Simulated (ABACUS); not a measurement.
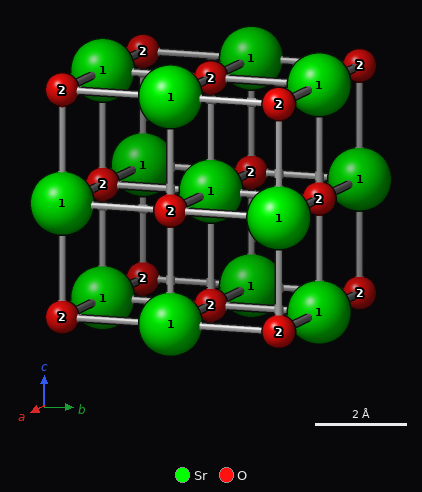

Figure 1. The structure as given in the input (ball-and-stick view of the cell 4 times as large as that of the calculation, set on its symmetry axes, seen slightly off an axis; atoms are numbered from 1 in the order of the input).

## Band-structure run, with input and output: SrO

The run: band-structure run of SrO (Fm-3m, 2 atoms in the cell). Method and program: Kohn-Sham DFT of a periodic cell, PBE, PseudoDojo NC SR 0.4.1 PBE standard, no spin polarisation (ABACUS 3.10.1).

The structure derives from an entry of the Crystallography Open Database. It belongs to a series of runs on one base structure; here: bands on the converged density.

Input file:
```
INPUT_PARAMETERS
suffix              SrO
calculation         nscf
basis_type          lcao
pseudo_dir          ./
orbital_dir         ./
symmetry            -1
dft_functional      pbe
ecutwfc             100.0
pseudo_rcut         10
nspin               1
nbands              18
ks_solver           scalapack_gvx
smearing_method     fd
smearing_sigma      0.00367493
scf_thr             1e-07
scf_nmax            100
mixing_type         broyden
mixing_beta         0.7
init_chg            file
out_band            1
```

File STRU:
```
ATOMIC_SPECIES
Sr 87.6200 Sr.upf
O 15.9990 O.upf

NUMERICAL_ORBITAL
Sr_confined-atom_9au_4s3p3d1f.orb
O_confined-atom_6au_3s3p2d1f.orb

LATTICE_CONSTANT
1.8897261246

LATTICE_VECTORS
0.0000000000 2.5663000000 2.5663000000
2.5663000000 0.0000000000 2.5663000000
2.5663000000 2.5663000000 0.0000000000

ATOMIC_POSITIONS
Cartesian

Sr
0.0
1
2.5663000000 2.5663000000 2.5663000000 1 1 1

O
0.0
1
0.0000000000 0.0000000000 0.0000000000 1 1 1
```

File KPT:
```
K_POINTS
12
Line
0.00000000 0.00000000 0.00000000 10 // G
0.50000000 0.00000000 0.50000000 10 // X
0.50000000 0.25000000 0.75000000 10 // W
0.37500000 0.37500000 0.75000000 10 // K
0.00000000 0.00000000 0.00000000 10 // G
0.50000000 0.50000000 0.50000000 10 // L
0.62500000 0.25000000 0.62500000 10 // U
0.50000000 0.25000000 0.75000000 10 // W
0.50000000 0.50000000 0.50000000 10 // L
0.37500000 0.37500000 0.75000000 1 // K
0.62500000 0.25000000 0.62500000 10 // U
0.50000000 0.00000000 0.50000000 1 // X
```

Run on 4 threads of Intel Xeon (Sapphire Rapids), 16 GiB of memory available, shared host.

Run as:
```bash
OMP_NUM_THREADS=1 mpirun -np 4 abacus > log
```

What the program printed:
```
ABACUS v3.10.1

               Atomic-orbital Based Ab-initio Computation at UStc

 ------------------------------------------------------------------------------------

 READING GENERAL INFORMATION
                           global_out_dir = OUT.SrO/
                           global_in_card = INPUT
                               pseudo_dir = ./
                              orbital_dir = ./
                                    DSIZE = 4
                                    GSIZE = 1

 READING UNITCELL INFORMATION
                                    ntype = 2
                  lattice constant (Bohr) = 1.88973
              lattice constant (Angstrom) = 1

 READING ATOM TYPE 1
                               atom label = Sr
                      L=0, number of zeta = 4
                      L=1, number of zeta = 3
                      L=2, number of zeta = 3
                      L=3, number of zeta = 1
             number of atom for this type = 1

 READING ATOM TYPE 2
                               atom label = O
                      L=0, number of zeta = 3
                      L=1, number of zeta = 3
                      L=2, number of zeta = 2
                      L=3, number of zeta = 1
             number of atom for this type = 1

                        TOTAL ATOM NUMBER = 2
CARTESIAN COORDINATES ( UNIT =       1.889726124600 Bohr ).
    atom                   x                   y                   z     mag                  vx                  vy                  vz
tauc_Sr1            2.5663000000        2.5663000000        2.5663000000  0.0000        0.0000000000        0.0000000000        0.0000000000
tauc_O1            0.0000000000        0.0000000000        0.0000000000  0.0000        0.0000000000        0.0000000000        0.0000000000

                          Volume (Bohr^3) = 228.112
                             Volume (A^3) = 33.8027

 Lattice vectors: (Cartesian coordinate: in unit of a_0)
                   +0             +2.5663             +2.5663
              +2.5663                  +0             +2.5663
              +2.5663             +2.5663                  +0
 Reciprocal vectors: (Cartesian coordinate: in unit of 2 pi/a_0)
            -0.194833           +0.194833           +0.194833
            +0.194833           -0.194833           +0.194833
            +0.194833           +0.194833           -0.194833
 The esolver type has been set to : ksdft_lcao

                PAO radial cut off (Bohr) = 10

 Read in pseudopotential file is Sr.upf
                     pseudopotential type = NC
          exchange-correlation functional = PBE
                 nonlocal core correction = 1
                        valence electrons = 10
                                     lmax = 2
                           number of zeta = 3
                     number of projectors = 6
                           L of projector = 0
                           L of projector = 0
                           L of projector = 1
                           L of projector = 1
                           L of projector = 2
                           L of projector = 2
                PAO radial cut off (Bohr) = 10

 Read in pseudopotential file is O.upf
                     pseudopotential type = NC
          exchange-correlation functional = PBE
                 nonlocal core correction = 1
                        valence electrons = 6
                                     lmax = 2
                           number of zeta = 2
                     number of projectors = 5
                           L of projector = 0
                           L of projector = 0
                           L of projector = 1
                           L of projector = 1
                           L of projector = 2
     initial pseudo atomic orbital number = 9

 SETUP THE ELECTRONS NUMBER
            electron number of element Sr = 10
      total electron number of element Sr = 10
             electron number of element O = 6
       total electron number of element O = 6
            AUTOSET number of electrons:  = 16
                           occupied bands = 8
                                   NLOCAL = 64
                                   NBANDS = 18
                                   NBANDS = 18
                                   NLOCAL = 64

%%%%%%%%%%%%%%%%%%%%%%%%%%%%%%%%%%%%%%%%%%%%%%%%%%%%%%%%%%%%%%%%%%%%%%%%%%%%%%%%%%%%%%%%%%%%%%%%%%%%%%%%%%
 Warning: the number of valence electrons in pseudopotential > 2 for Sr: [Kr] 5s2
 Pseudopotentials with additional electrons can yield (more) accurate outcomes, but may be less efficient.
 If you're confident that your chosen pseudopotential is appropriate, you can safely ignore this warning.
%%%%%%%%%%%%%%%%%%%%%%%%%%%%%%%%%%%%%%%%%%%%%%%%%%%%%%%%%%%%%%%%%%%%%%%%%%%%%%%%%%%%%%%%%%%%%%%%%%%%%%%%%%

 SETUP THE PLANE WAVE BASIS
 energy cutoff for charge/potential (unit:Ry) = 400
            fft grid for charge/potential = [ 45, 45, 45 ]
                        fft grid division = [ 3, 3, 3 ]
        big fft grid for charge/potential = [ 15, 15, 15 ]
                                     nbxx = 900
                                     nrxx = 24300

 SETUP PLANE WAVES FOR CHARGE/POTENTIAL
                    number of plane waves = 30827
                         number of sticks = 1285

 PARALLEL PW FOR CHARGE/POTENTIAL
     PROC   COLUMNS(POT)             PW
        1            321           7706
        2            322           7710
        3            321           7706
        4            321           7705
 --------------- sum -------------------
        4           1285          30827
                            number of |g| = 320
                                  max |g| = 36.1378
                                  min |g| = 0.11388

----------- Double Check Mixing Parameters Begin ------------
mixing_type: broyden
mixing_beta: 0.7
mixing_gg0: 1
mixing_gg0_min: 0.1
mixing_ndim: 8
----------- Double Check Mixing Parameters End ------------

 SETUP K-POINTS
                                    nspin = 1
                                   nkstot = 102
K-POINTS DIRECT COORDINATES
 KPOINTS    DIRECT_X    DIRECT_Y    DIRECT_Z  WEIGHT
       1  0.00000000  0.00000000  0.00000000  1.0000
       2  0.05000000  0.00000000  0.05000000  1.0000
       3  0.10000000  0.00000000  0.10000000  1.0000
       4  0.15000000  0.00000000  0.15000000  1.0000
       5  0.20000000  0.00000000  0.20000000  1.0000
       6  0.25000000  0.00000000  0.25000000  1.0000
       7  0.30000000  0.00000000  0.30000000  1.0000
       8  0.35000000  0.00000000  0.35000000  1.0000
       9  0.40000000  0.00000000  0.40000000  1.0000
      10  0.45000000  0.00000000  0.45000000  1.0000
      11  0.50000000  0.00000000  0.50000000  1.0000
      12  0.50000000  0.02500000  0.52500000  1.0000
      13  0.50000000  0.05000000  0.55000000  1.0000
      14  0.50000000  0.07500000  0.57500000  1.0000
      15  0.50000000  0.10000000  0.60000000  1.0000
      16  0.50000000  0.12500000  0.62500000  1.0000
      17  0.50000000  0.15000000  0.65000000  1.0000
      18  0.50000000  0.17500000  0.67500000  1.0000
      19  0.50000000  0.20000000  0.70000000  1.0000
      20  0.50000000  0.22500000  0.72500000  1.0000
      21  0.50000000  0.25000000  0.75000000  1.0000
      22  0.48750000  0.26250000  0.75000000  1.0000
      23  0.47500000  0.27500000  0.75000000  1.0000
      24  0.46250000  0.28750000  0.75000000  1.0000
      25  0.45000000  0.30000000  0.75000000  1.0000
      26  0.43750000  0.31250000  0.75000000  1.0000
      27  0.42500000  0.32500000  0.75000000  1.0000
      28  0.41250000  0.33750000  0.75000000  1.0000
      29  0.40000000  0.35000000  0.75000000  1.0000
      30  0.38750000  0.36250000  0.75000000  1.0000
[... 72 further k points ...]

           k-point number in this process = 102
       minimum distributed K point number = 102

[... K-POINTS CARTESIAN COORDINATES: 102 rows ...]

[... K-POINTS DIRECT COORDINATES: 102 rows ...]

 SETUP PLANE WAVES FOR WAVE FUNCTIONS
     energy cutoff for wavefunc (unit:Ry) = 100
              fft grid for wave functions = [ 45, 45, 45 ]
                    number of plane waves = 4693
                         number of sticks = 367

 PARALLEL PW FOR WAVE FUNCTIONS
     PROC   COLUMNS(POT)             PW
        1             92           1174
        2             91           1172
        3             92           1174
        4             92           1173
 --------------- sum -------------------
        4            367           4693

 SET NONLOCAL PSEUDOPOTENTIAL PROJECTORS
 SET NONLOCAL PSEUDOPOTENTIAL PROJECTORS
 max number of nonlocal projetors among all species is 6

 -------------------------------------------
 NONSELF-CONSISTENT
 -------------------------------------------

 SETUP SEARCHING RADIUS FOR PROGRAM TO SEARCH ADJACENT ATOMS
                  longest orb rcut (Bohr) = 9
   longest nonlocal projector rcut (Bohr) = 1.7
                     search radius (Bohr) = 21.4
              searching radius is (Bohr)) = 21.4
         searching radius unit is (Bohr)) = 1.89
                         PeriodicBoundary = 1
                        Radius(unit:lat0) = 11.3
                                   glayer = [ 5, 5, 5 ]
                             glayer_minus = [ 4, 4, 4 ]

Find the coordinate range of the input atom(unit:lat0).
                                  min_tau = [ -20.5, -20.5, -20.5 ]
                                  max_tau = [ 23.1, 23.1, 23.1 ]
                                BoxNumber = [ 9, 9, 9 ]

 SETUP EXTENDED REAL SPACE GRID FOR GRID INTEGRATION
                          real space grid = [ 45, 45, 45 ]
                 big cell numbers in grid = [ 15, 15, 15 ]
             meshcell numbers in big cell = [ 3, 3, 3 ]
                        extended fft grid = [ 25, 25, 25 ]
                dimension of extened grid = [ 66, 66, 66 ]
                            UnitCellTotal = 125
              Atom number in sub-FFT-grid = 2
    Local orbitals number in sub-FFT-grid = 64
                                ParaV.nnr = 75184
                                 init_chg = file
 try to read charge from file
 Read in the charge density: OUT.SrO//SrO-CHARGE-DENSITY.restart

 LCAO ALGORITHM --------------- ION=   1  ELEC=   1--------------------------------
[... levels at 102 k points of this process ...]

 Density error is 0.00000000000
----------------------------------------------------------
     Energy           Rydberg                 eV
----------------------------------------------------------
 E_KohnSham     -101.7472494143      -1384.3423478616
 E_KS(sigma->0) -101.7472494143      -1384.3423478616
 E_Harris       -101.7472494143      -1384.3423478616
 E_band         -4.0235980828        -54.7438603877
 E_one_elec     -15.2812897207       -207.9126129902
 E_Hartree      16.6023442421        225.8864818494
 E_xc           -25.2981226615       -344.1986168986
 E_Ewald        -77.7701812742       -1058.1175998221
 E_entropy(-TS) -0.0000000000        -0.0000000000
 E_descf        0.0000000000         0.0000000000
 E_exx          0.0000000000         0.0000000000
 E_Fermi        0.7179204327         9.7678085949
----------------------------------------------------------

 charge density convergence is achieved
 final etot is -1384.3423479 eV
 EFERMI = 9.7678085949 eV

 STATE ENERGY(eV) AND OCCUPATIONS    NSPIN == 1
 1/102 kpoint (Cartesian) = 0.0000 0.0000 0.0000 (967 pws)
       1       -24.2099      0.0196078
       2       -6.92862      0.0196078
       3       -5.83699      0.0196078
       4       -5.83699      0.0196078
       5       -5.83699      0.0196078
       6        8.09940      0.0196078
       7        8.09940      0.0196078
       8        8.09940      0.0196078
       9        12.1646    2.97728e-23
      10        14.3752    1.87640e-42
      11        14.3752    1.87640e-42
      12        14.3752    1.87640e-42
      13        16.5629    1.86631e-61
      14        16.5629    1.86631e-61
      15        20.6709        0.00000
      16        31.3556        0.00000
      17        31.3556        0.00000
      18        31.3556        0.00000

 2/102 kpoint (Cartesian) = 0.0000 0.019483 0.0000 (964 pws)
       1       -24.2054      0.0196078
       2       -7.02437      0.0196078
       3       -5.84634      0.0196078
       4       -5.84634      0.0196078
       5       -5.73997      0.0196078
       6        7.93503      0.0196078
       7        8.08613      0.0196078
       8        8.08613      0.0196078
       9        12.3219    1.28286e-24
      10        14.2440    2.58470e-41
      11        14.4845    2.10862e-43
      12        14.4845    2.10862e-43
      13        16.5970    9.43344e-62
      14        16.7083    1.01975e-62
      15        20.8945        0.00000
      16        31.2233        0.00000
      17        31.2233        0.00000
      18        31.2446        0.00000

 3/102 kpoint (Cartesian) = 0.0000 0.038967 0.0000 (965 pws)
       1       -24.1923      0.0196078
       2       -7.22673      0.0196078
       3       -5.87340      0.0196078
       4       -5.87340      0.0196078
       5       -5.54103      0.0196078
       6        7.55434      0.0196078
       7        8.05235      0.0196078
       8        8.05235      0.0196078
       9        12.7006    6.58219e-28
      10        13.9020    2.41931e-38
      11        14.8014    3.72743e-46
      12        14.8014    3.72743e-46
      13        16.6981    1.25038e-62
      14        17.1108    3.25408e-66
      15        21.5170        0.00000
      16        30.6340        0.00000
      17        30.6340        0.00000
      18        30.9451        0.00000

 4/102 kpoint (Cartesian) = 0.0000 0.058450 0.0000 (971 pws)
       1       -24.1720      0.0196078
       2       -7.43145      0.0196078
       3       -5.91538      0.0196078
       4       -5.91538      0.0196078
       5       -5.36335      0.0196078
       6        7.15331      0.0196078
       7        8.01202      0.0196078
       8        8.01202      0.0196078
       9        13.1637    6.25196e-32
      10        13.4510    1.99722e-34
      11        15.2966    1.86350e-50
      12        15.2966    1.86350e-50
      13        16.8618    4.72647e-64
      14        17.6666    4.83138e-71
      15        22.4414        0.00000
      16        29.5833        0.00000
      17        29.5833        0.00000
      18        30.4162        0.00000

 5/102 kpoint (Cartesian) = 0.0000 0.077933 0.0000 (972 pws)
       1       -24.1464      0.0196078
       2       -7.58844      0.0196078
       3       -5.96799      0.0196078
       4       -5.96799      0.0196078
       5       -5.27897      0.0196078
       6        6.87084      0.0196078
       7        7.97922      0.0196078
       8        7.97922      0.0196078
       9        12.9762    2.65794e-30
      10        13.6516    3.61427e-36
      11        15.9292    5.96541e-56
      12        15.9292    5.96541e-56
      13        17.0804    5.96962e-66
      14        18.2177    7.89923e-76
      15        23.5822        0.00000
      16        28.4361        0.00000
      17        28.4361        0.00000
      18        29.1247        0.00000

 6/102 kpoint (Cartesian) = 0.0000 0.097417 0.0000 (982 pws)
       1       -24.1181      0.0196078
       2       -7.67419      0.0196078
       3       -6.02591      0.0196078
       4       -6.02591      0.0196078
       5       -5.32336      0.0196078
       6        6.77363      0.0196078
       7        7.96267      0.0196078
       8        7.96267      0.0196078
       9        12.5302    1.98930e-26
      10        14.1549    1.53723e-40
      11        16.6508    3.21631e-62
      12        16.6508    3.21631e-62
      13        17.3409    3.25992e-68
      14        18.6063    3.32653e-79
      15        24.8755        0.00000
      16        27.3603        0.00000
      17        27.3603        0.00000
      18        27.4438        0.00000

[... levels at 96 further k points ...]

 --------------------------------------------
 !FINAL_ETOT_IS -1384.342347861594 eV
 --------------------------------------------

 Output bands in file: OUT.SrO/BANDS_1.dat
```

Standard output:
```
ABACUS v3.10.1

               Atomic-orbital Based Ab-initio Computation at UStc

%%%%%%%%%%%%%%%%%%%%%%%%%%%%%%%%%%%%%%%%%%%%%%%%%%%%%%%%%%%%%%%%%%%%%%%%%%%%%%%%%%%%%%%%%%%%%%%%%%%%%%%%%
 Warning: the number of valence electrons in pseudopotential > 2 for Sr: [Kr] 5s2
 Pseudopotentials with additional electrons can yield (more) accurate outcomes, but may be less efficient.
 If you're confident that your chosen pseudopotential is appropriate, you can safely ignore this warning.
%%%%%%%%%%%%%%%%%%%%%%%%%%%%%%%%%%%%%%%%%%%%%%%%%%%%%%%%%%%%%%%%%%%%%%%%%%%%%%%%%%%%%%%%%%%%%%%%%%%%%%%%%

 UNIFORM GRID DIM        : 45 * 45 * 45
 UNIFORM GRID DIM(BIG)   : 15 * 15 * 15
 ---------------------------------------------------------
 ---------------------------------------------------------
 SPIN    KPOINTS         PROCESSORS  THREADS     NBASE
 1       102             4           4           64
 ---------------------------------------------------------
 Use Systematically Improvable Atomic bases
 ---------------------------------------------------------
 ELEMENT ORBITALS        NBASE       NATOM       XC
 Sr      4s3p3d1f-9au    35          1
 O       3s3p2d1f-6au    29          1
 ---------------------------------------------------------
 Initial plane wave basis and FFT box
 ---------------------------------------------------------
 -------------------------------------------
 NONSELF-CONSISTENT :
 -------------------------------------------
 START CHARGE      : file
 ITER       ETOT/eV          EDIFF/eV         DRHO     TIME/s
 GV1     -1.38434235e+03   0.00000000e+00   0.0000e+00   2.07
```

Results in brief:

- outcome: converged
- space group (tolerance 0.01 Å): Fm-3m (225)
- electrons treated: 16
- Fermi energy of the self-consistent step: 9.672 eV
- gap on the band path: 3.31 eV
- wall time: 2.8 s (CPU time 11 s)
- peak memory: 0.52 GiB

Points of doubt noted for this run: home made orbitals.
